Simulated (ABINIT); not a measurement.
# Run report: C, phonon calculation (part 2 of 3)

The same run, continued: C (P6₃/mmc, 4 atoms in the cell); Kohn-Sham DFT of a periodic cell, LDA, PseudoDojo NC SR LDA v0.4.1 standard, no spin polarisation (ABINIT 10.8.3); cutoff 1006.82 eV, 10×10×6 k-mesh, fixed occupations. The structure derives from an entry of the Crystallography Open Database.

Geometry of the input (Å; fractional positions):
```
2.5221  0.0000  0.0000
-1.2611  2.1842  0.0000
0.0000  0.0000  4.1186
C  0.6667  0.3333  0.9375
C  0.3333  0.6667  0.4375
C  0.6667  0.3333  0.5625
C  0.3333  0.6667  0.0625
```

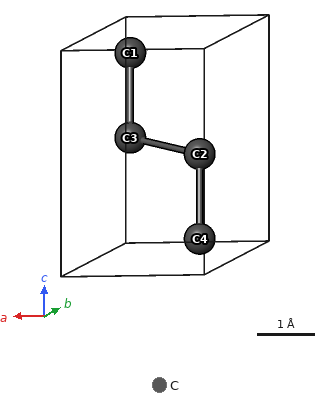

**Figure 1.** The input geometry (ball-and-stick view of the cell of the calculation, seen at an oblique angle; atoms are numbered from 1 in the order of the input).

### What the program printed, continued
```
 cartesian forces (eV/Angstrom) at end:
    1      0.00000000000000     0.00000000000000    -0.04055485360984
    2     -0.00000000000000    -0.00000000000000    -0.04055485360984
    3      0.00000000000000    -0.00000000000000     0.04055485360984
    4     -0.00000000000000     0.00000000000000     0.04055485360984
 frms,max,avg= 2.3414356E-02 4.0554854E-02   0.000E+00  0.000E+00  0.000E+00 e/A
 length scales=  4.766078262152  4.766078262152  7.783026022164 bohr
              =  2.522100000000  2.522100000000  4.118600000000 angstroms
 Fermi (or HOMO) energy (hartree) =   0.37603   Average Vxc (hartree)=  -0.50385
 Eigenvalues (hartree) for nkpt=  42  k points:
 kpt#   1, nband=  8, wtk=  0.00333, kpt=  0.0000  0.0000  0.0833 (reduced coord)
  -0.41477   -0.21591   -0.10497    0.26041    0.26041    0.35179    0.37603    0.37603
 prteigrs : prtvol=0 or 1, do not print more k-points.

--- !EnergyTerms
iteration_state     : {dtset: 1, }
comment             : Components of total free energy in Hartree
kinetic             :  1.70487609428383E+01
hartree             :  1.94995778185140E+00
xc                  : -8.66638213232181E+00
Ewald energy        : -2.55367483013260E+01
psp_core            :  1.81873993081090E+00
local_psp           : -9.43784258170792E+00
non_local_psp       : -1.29977356481872E+00
total_energy        : -2.41232879246739E+01
total_energy_eV     : -6.56428105241311E+02
band_energy         :  6.56606781236176E-01
...

 Cartesian components of stress tensor (hartree/bohr^3)
  sigma(1 1)=  6.41591479E-04  sigma(3 2)=  0.00000000E+00
  sigma(2 2)=  6.41591478E-04  sigma(3 1)=  0.00000000E+00
  sigma(3 3)= -2.15812844E-04  sigma(2 1)=  0.00000000E+00

-Cartesian components of stress tensor (GPa)         [Pressure= -1.0468E+01 GPa]
- sigma(1 1)=  1.88762730E+01  sigma(3 2)=  0.00000000E+00
- sigma(2 2)=  1.88762730E+01  sigma(3 1)=  0.00000000E+00
- sigma(3 3)= -6.34943307E+00  sigma(2 1)=  0.00000000E+00

================================================================================
== DATASET  2 ==================================================================

--- !DatasetInfo
iteration_state: {dtset: 2, }
dimensions: {natom: 4, nkpt: 300, mband: 8, nsppol: 1, nspinor: 1, nspden: 1, mpw: 1676, }
cutoff_energies: {ecut:  37.0, pawecutdg:  -1.0, }
electrons: {nelect:   1.60000000E+01, charge:   0.00000000E+00, occopt:   1.00000000E+00, tsmear:   1.00000000E-02, }
meta: {optdriver: 1, rfelfd: 2, }
...

 mkfilename : getwfk/=0, take file _WFK from output of DATASET   1.

 Exchange-correlation functional for the present dataset will be:
  LDA: Perdew-Wang 92 LSD fit to Ceperley-Alder data - ixc=7
  J.P.Perdew and Y.Wang, PRB 45, 13244 (1992)

 Real(R)+Recip(G) space primitive vectors, cartesian coordinates (Bohr,Bohr^-1):
 R(1)=  4.7660783  0.0000000  0.0000000  G(1)=  0.2098161  0.1211374  0.0000000
 R(2)= -2.3830391  4.1275449  0.0000000  G(2)=  0.0000000  0.2422748  0.0000000
 R(3)=  0.0000000  0.0000000  7.7830260  G(3)=  0.0000000  0.0000000  0.1284847
 Unit cell volume ucvol=  1.5310926E+02 bohr^3
 Angles (23,13,12)=  9.00000000E+01  9.00000000E+01  1.20000000E+02 degrees
 setup1 : take into account q-point for computing boxcut.

 getcut: wavevector=  0.0000  0.0000  0.0000  ngfft=  30  30  45
         ecut(hartree)=     37.000   => boxcut(ratio)=   2.06461
--------------------------------------------------------------------------------

 ==>  initialize data related to q vector <==

 The list of irreducible perturbations for this q vector is:
    1)    idir= 1    ipert=   5
    2)    idir= 2    ipert=   5
    3)    idir= 3    ipert=   5

================================================================================

--------------------------------------------------------------------------------
 Perturbation wavevector (in red.coord.)   0.000000  0.000000  0.000000
 Perturbation : derivative vs k along direction   1
 The set of symmetries contains only one element for this perturbation.
 symkpt : not enough symmetry to change the number of k points.

--------------------------------------------------------------------------------

--------------------------------------------------------------------------------

 Initialisation of the first-order wave-functions :
  ireadwf=   0

--- !BeginCycle
iteration_state: {dtset: 2, }
solver: {iscf: -3, nstep: 80, nline: 4, wfoptalg: 0, }
tolerances: {tolwfr: 1.00E-18, }
...

     iter   2DEtotal(Ha)        deltaE(Ha) residm    vres2
-ETOT  1  -37.587908054600     -3.759E+01 9.390E-01 0.000E+00
 ETOT  2  -37.689790730694     -1.019E-01 8.614E-03 0.000E+00
 ETOT  3  -37.690567454884     -7.767E-04 2.953E-04 0.000E+00
 ETOT  4  -37.690579403245     -1.195E-05 1.124E-05 0.000E+00
 ETOT  5  -37.690579684643     -2.814E-07 4.410E-07 0.000E+00
 ETOT  6  -37.690579692914     -8.271E-09 1.705E-08 0.000E+00
 ETOT  7  -37.690579693186     -2.725E-10 6.850E-10 0.000E+00
 ETOT  8  -37.690579693196     -9.543E-12 2.790E-11 0.000E+00
 ETOT  9  -37.690579693196     -4.334E-13 1.142E-12 0.000E+00
 ETOT 10  -37.690579693196      2.132E-14 4.719E-14 0.000E+00
 ETOT 11  -37.690579693196     -2.842E-14 1.966E-15 0.000E+00
 ETOT 12  -37.690579693196      1.421E-14 8.193E-17 0.000E+00
 ETOT 13  -37.690579693196     -1.421E-14 3.457E-18 0.000E+00
 ETOT 14  -37.690579693196      0.000E+00 9.987E-19 0.000E+00

 At SCF step   14   max residual=  9.99E-19 < tolwfr=  1.00E-18 =>converged.
================================================================================

 ----iterations are completed or convergence reached----

 Mean square residual over all n,k,spin=   54.272E-20; max=  99.868E-20
 dfpt_looppert : ek2=    7.4152553810E+01
          f-sum rule ratio=    1.0002295139E+00
 Expectation of eigenvalue derivatives (hartree) for nkpt= 300  k points:
  (in case of degenerate eigenvalues, averaged derivative)
 kpt#   1, nband=  8, wtk=  0.00333, kpt=  0.0000  0.0000  0.0833 (reduced coord)
  -0.00000   -0.00000    0.00000   -0.00000   -0.00000   -0.00000   -0.00000   -0.00000
 prteigrs : prtvol=0 or 1, do not print more k-points.

 2DEtotal=   -0.3769057969E+02 Ha. Also 2DEtotal=   -0.102561292187E+04 eV
    (  non-var. 2DEtotal :   -3.7690579691E+01 Ha)

--------------------------------------------------------------------------------
 Perturbation wavevector (in red.coord.)   0.000000  0.000000  0.000000
 Perturbation : derivative vs k along direction   2
 The set of symmetries contains only one element for this perturbation.
 symkpt : not enough symmetry to change the number of k points.

--------------------------------------------------------------------------------

--------------------------------------------------------------------------------

 Initialisation of the first-order wave-functions :
  ireadwf=   0

--- !BeginCycle
iteration_state: {dtset: 2, }
solver: {iscf: -3, nstep: 80, nline: 4, wfoptalg: 0, }
tolerances: {tolwfr: 1.00E-18, }
...

     iter   2DEtotal(Ha)        deltaE(Ha) residm    vres2
-ETOT  1  -37.588885630622     -3.759E+01 1.062E+00 0.000E+00
 ETOT  2  -37.689804142295     -1.009E-01 1.113E-02 0.000E+00
 ETOT  3  -37.690567719780     -7.636E-04 3.647E-04 0.000E+00
 ETOT  4  -37.690579408605     -1.169E-05 1.442E-05 0.000E+00
 ETOT  5  -37.690579683419     -2.748E-07 5.517E-07 0.000E+00
 ETOT  6  -37.690579691492     -8.072E-09 2.255E-08 0.000E+00
 ETOT  7  -37.690579691758     -2.661E-10 8.821E-10 0.000E+00
 ETOT  8  -37.690579691767     -9.258E-12 3.769E-11 0.000E+00
 ETOT  9  -37.690579691767     -3.340E-13 1.496E-12 0.000E+00
 ETOT 10  -37.690579691767      0.000E+00 6.504E-14 0.000E+00
 ETOT 11  -37.690579691768     -2.132E-14 2.611E-15 0.000E+00
 ETOT 12  -37.690579691767      2.132E-14 1.150E-16 0.000E+00
 ETOT 13  -37.690579691767      0.000E+00 4.651E-18 0.000E+00
 ETOT 14  -37.690579691767      7.105E-15 9.987E-19 0.000E+00

 At SCF step   14   max residual=  9.99E-19 < tolwfr=  1.00E-18 =>converged.
================================================================================

 ----iterations are completed or convergence reached----

 Mean square residual over all n,k,spin=   54.494E-20; max=  99.868E-20
 dfpt_looppert : ek2=    7.4152553808E+01
          f-sum rule ratio=    1.0002295139E+00
 Expectation of eigenvalue derivatives (hartree) for nkpt= 300  k points:
  (in case of degenerate eigenvalues, averaged derivative)
 kpt#   1, nband=  8, wtk=  0.00333, kpt=  0.0000  0.0000  0.0833 (reduced coord)
   0.00000   -0.00000    0.00000   -0.00000   -0.00000   -0.00000    0.00000    0.00000
 prteigrs : prtvol=0 or 1, do not print more k-points.

 2DEtotal=   -0.3769057969E+02 Ha. Also 2DEtotal=   -0.102561292183E+04 eV
    (  non-var. 2DEtotal :   -3.7690579689E+01 Ha)

--------------------------------------------------------------------------------
 Perturbation wavevector (in red.coord.)   0.000000  0.000000  0.000000
 Perturbation : derivative vs k along direction   3
 The set of symmetries contains only one element for this perturbation.
 symkpt : not enough symmetry to change the number of k points.

--------------------------------------------------------------------------------

--------------------------------------------------------------------------------

 Initialisation of the first-order wave-functions :
  ireadwf=   0

--- !BeginCycle
iteration_state: {dtset: 2, }
solver: {iscf: -3, nstep: 80, nline: 4, wfoptalg: 0, }
tolerances: {tolwfr: 1.00E-18, }
...

     iter   2DEtotal(Ha)        deltaE(Ha) residm    vres2
-ETOT  1  -10.572652696207     -1.057E+01 4.353E-01 0.000E+00
 ETOT  2  -10.597111090111     -2.446E-02 1.003E-03 0.000E+00
 ETOT  3  -10.597266121344     -1.550E-04 6.370E-05 0.000E+00
 ETOT  4  -10.597268042342     -1.921E-06 5.672E-07 0.000E+00
 ETOT  5  -10.597268078416     -3.607E-08 5.130E-08 0.000E+00
 ETOT  6  -10.597268079248     -8.312E-10 4.638E-10 0.000E+00
 ETOT  7  -10.597268079269     -2.132E-11 3.884E-11 0.000E+00
 ETOT  8  -10.597268079270     -5.915E-13 4.025E-13 0.000E+00
 ETOT  9  -10.597268079270     -1.421E-14 3.537E-14 0.000E+00
 ETOT 10  -10.597268079270      3.553E-15 3.526E-16 0.000E+00
 ETOT 11  -10.597268079270     -3.553E-15 2.995E-17 0.000E+00
 ETOT 12  -10.597268079270      3.553E-15 9.993E-19 0.000E+00

 At SCF step   12   max residual=  9.99E-19 < tolwfr=  1.00E-18 =>converged.
================================================================================

 ----iterations are completed or convergence reached----

 Mean square residual over all n,k,spin=   53.510E-20; max=  99.926E-20
 dfpt_looppert : ek2=    2.0855122734E+01
          f-sum rule ratio=    9.9993025103E-01
 Expectation of eigenvalue derivatives (hartree) for nkpt= 300  k points:
  (in case of degenerate eigenvalues, averaged derivative)
 kpt#   1, nband=  8, wtk=  0.00333, kpt=  0.0000  0.0000  0.0833 (reduced coord)
   0.04249   -0.32725    0.39802    0.03418    0.03418   -0.25344   -0.08122   -0.08122
 prteigrs : prtvol=0 or 1, do not print more k-points.

 2DEtotal=   -0.1059726808E+02 Ha. Also 2DEtotal=   -0.288366354857E+03 eV
    (  non-var. 2DEtotal :   -1.0597268078E+01 Ha)
================================================================================

 ---- first-order wavefunction calculations are completed ----

 Total localisation tensor (bohr^2) in cartesian coordinates
  WARNING : still subject to testing - especially symmetries.
      direction              matrix element
   alpha     beta       real part   imaginary part
     1        1       1.4217248792   -0.0000000000
     1        2      -0.4924999450    0.0000000000
     1        3       0.0000000000    0.0000000000
     2        1      -0.4924999450    0.0000000000
     2        2       0.8530349275   -0.0000000000
     2        3       0.0000000000    0.0000000000
     3        1       0.0000000000    0.0000000000
     3        2       0.0000000000    0.0000000000
     3        3       0.8551412915   -0.0000000000

 respfn : d/dk was computed, but no 2DTE, so no DDB output.

================================================================================
== DATASET  3 ==================================================================

--- !DatasetInfo
iteration_state: {dtset: 3, }
dimensions: {natom: 4, nkpt: 300, mband: 8, nsppol: 1, nspinor: 1, nspden: 1, mpw: 1676, }
cutoff_energies: {ecut:  37.0, pawecutdg:  -1.0, }
electrons: {nelect:   1.60000000E+01, charge:   0.00000000E+00, occopt:   1.00000000E+00, tsmear:   1.00000000E-02, }
meta: {optdriver: 1, rfelfd: 3, rfphon: 1, }
...

 mkfilename : getwfk/=0, take file _WFK from output of DATASET   1.

 mkfilename : getddk/=0, take file _1WF from output of DATASET   2.

 Exchange-correlation functional for the present dataset will be:
  LDA: Perdew-Wang 92 LSD fit to Ceperley-Alder data - ixc=7
  J.P.Perdew and Y.Wang, PRB 45, 13244 (1992)

 Real(R)+Recip(G) space primitive vectors, cartesian coordinates (Bohr,Bohr^-1):
 R(1)=  4.7660783  0.0000000  0.0000000  G(1)=  0.2098161  0.1211374  0.0000000
 R(2)= -2.3830391  4.1275449  0.0000000  G(2)=  0.0000000  0.2422748  0.0000000
 R(3)=  0.0000000  0.0000000  7.7830260  G(3)=  0.0000000  0.0000000  0.1284847
 Unit cell volume ucvol=  1.5310926E+02 bohr^3
 Angles (23,13,12)=  9.00000000E+01  9.00000000E+01  1.20000000E+02 degrees
 setup1 : take into account q-point for computing boxcut.

 getcut: wavevector=  0.0000  0.0000  0.0000  ngfft=  30  30  45
         ecut(hartree)=     37.000   => boxcut(ratio)=   2.06461
--------------------------------------------------------------------------------

 ==>  initialize data related to q vector <==

 The list of irreducible perturbations for this q vector is:
    1)    idir= 1    ipert=   1
    2)    idir= 3    ipert=   1
    3)    idir= 1    ipert=   6
    4)    idir= 3    ipert=   6

================================================================================

 The perturbation idir=   2  ipert=   1 is
 symmetric of a previously calculated perturbation.
 So, its SCF calculation is not needed.

 The perturbation idir=   1  ipert=   2 is
 symmetric of a previously calculated perturbation.
 So, its SCF calculation is not needed.

 The perturbation idir=   2  ipert=   2 is
 symmetric of a previously calculated perturbation.
 So, its SCF calculation is not needed.

 The perturbation idir=   3  ipert=   2 is
 symmetric of a previously calculated perturbation.
 So, its SCF calculation is not needed.

 The perturbation idir=   1  ipert=   3 is
 symmetric of a previously calculated perturbation.
 So, its SCF calculation is not needed.

 The perturbation idir=   2  ipert=   3 is
 symmetric of a previously calculated perturbation.
 So, its SCF calculation is not needed.

 The perturbation idir=   3  ipert=   3 is
 symmetric of a previously calculated perturbation.
 So, its SCF calculation is not needed.
```
